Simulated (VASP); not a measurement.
# ZnS and ZnSe: how the bands change down the column

ZnS and ZnSe in one structure type (F4̄3m), both from an r²SCAN calculation by VASP. They differ in one element alone, S and Se, which stand in one column of the periodic table. Each panel has its zero at its own valence-band top.

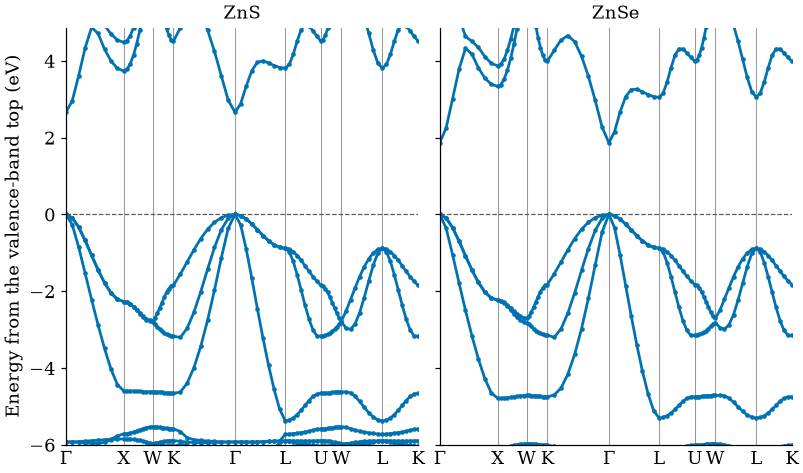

| compound | a (Å) | gap on the path (eV) | kind | valence top | conduction bottom |
| --- | --- | --- | --- | --- | --- |
| ZnS | 5.41 | 2.66 | direct | Γ | Γ |
| ZnSe | 5.67 | 1.86 | direct | Γ | Γ |

From ZnS to ZnSe the gap falls, from 2.66 to 1.86 eV. Both gaps are direct on this path. Spin–orbit coupling is left out, which matters most for the heaviest of them.

What the underlying runs cost (VASP, SCF and bands, r2SCAN, 2 atoms, cutoff 350 eV), all on 4 MPI ranks of Intel Xeon 6975P-C (Granite Rapids), shared host:

| formula | k-mesh | wall time |
| --- | --- | --- |
| ZnS | 8×8×8 | 13 s |
| ZnSe | 6×6×6 | 10 s |
